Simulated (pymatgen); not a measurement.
# X-ray and neutron powder patterns of Sr₃Li₂

Sr₃Li₂, tetragonal, space group P4₂/mnm (No. 136); a = 9.803 Å and c = 8.784 Å. The two patterns below are simulations from the same structure, for Mo Kα radiation (0.7107 Å) and neutrons of 1.622 Å (without magnetic scattering). The axis Q = 4π sin θ/λ doesn’t depend on the wavelength, so lines of the same planes stand at the same place.

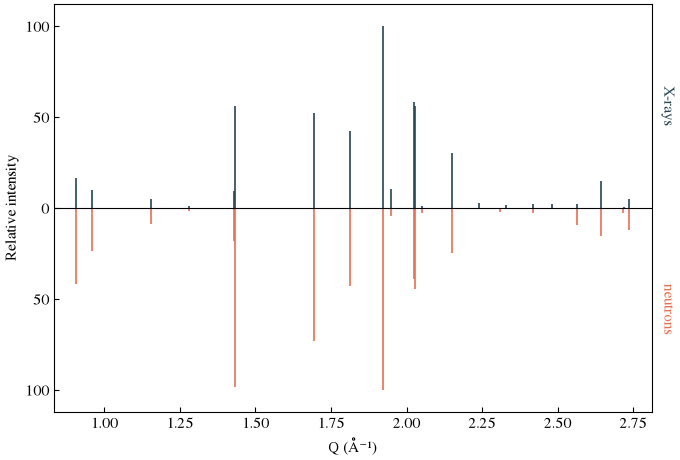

(202), at d = 3.271 Å, is the strongest line with both in the range shown. (210) goes from 56 % with X-rays to 99 % with neutrons. X-rays scatter from electrons, so Sr with 38 of them outweighs Li with 3, and the atoms' scattering falls off towards high Q. Neutrons scatter from nuclei, without such a fall-off, and with scattering lengths that have nothing to do with the number of electrons: 7.0 fm for Sr and −1.9 fm for Li. The negative sign of Li means a phase opposite to that of the other nuclei. The X-ray pattern was computed with B factors of 1.2 to 2.3 Å², the neutron pattern with B factors of 1.4 to 1.8 Å². Both patterns are scaled to their strongest line in the range shown; lines under about 1 % are missing.

What the underlying runs cost (pymatgen, Sr3Li2), all on 1 thread of Arm Neoverse N1, shared host:

| run | wall time |
| --- | --- |
| X-ray powder pattern | 2.8 s |
| neutron powder pattern | 2.9 s |
